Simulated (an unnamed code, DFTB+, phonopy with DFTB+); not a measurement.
System: MgI2, space group P-3m1.

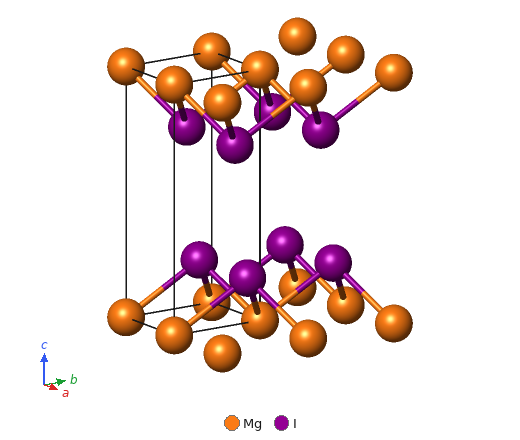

The structure (magnesium orange, iodine purple). Bonds to atoms that aren't drawn are left out. 2×2×1 cells are drawn. Some periodic images of atoms are drawn too.

```
Mg I
1.0
     4.20746    0.00000    0.00000
    -2.10373    3.64377    0.00000
     0.00000    0.00000    7.86013
Mg I
1 2
Cartesian
  0.0000 0.0000 0.0000
  0.0000 2.4292 1.6727
  2.1037 1.2146 6.1874
```

Computed with the unnamed code: DFT PBE, scalar-relativistic, plane waves, PAW. Settings: cutoff 420 eV, 6×6×4 k-mesh, fixed occupations, 3×3×2 q-mesh.

Transverse modes.

The database entry behind the starting cell has ideal inner coordinates that were not refined, so it need not match the best structure at ambient conditions.

Question: Predict the infrared spectrum.

3 atoms give 6 optical modes at Γ; symmetry groups them and decides which can show, and 2 distinct lines are stronger than 1 % of the strongest. The crystal has an inversion centre, so only odd (u) modes absorb infrared light. The infrared spectrum is led by the line at 161 cm⁻¹ (Eu), followed by 260 (A2u).

Transverse modes. Lines of the infrared spectrum (strongest = 100):

| position (cm⁻¹) | label | IR intensity ((D/Å)²/amu), degenerate modes summed, relative |
| --- | --- | --- |
| 59 | Eg | 0.0 |
| 101 | A1g | 0.0 |
| 161 | Eu | 100 |
| 260 | A2u | 11 |

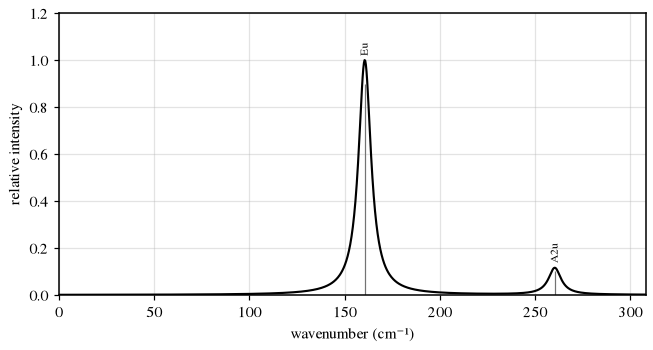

The infrared spectrum, broadened with Lorentzians of width 8 cm⁻¹; bars mark the lines.

Cost of the run (unnamed code, DFPT phonons, PBE, MgI2, 3 atoms, k-mesh 6×6×4, cutoff 420 eV, q-mesh 3×3×2): 2 min of wall time on 2 threads of AMD EPYC 9R45 (Zen 5), shared host.

[Host names and launcher messages were left out of these logs when they were recorded.]

[Logs are printed without paths, hosts, clocks, repeated set-up lines and the standing remarks that a program may print on its own settings, such as how far it seeks lower states.]

[Hosts, paths, dates, database ids (printed as entryN), source tags and the programs' standing remarks are cut or masked in the printed files.]
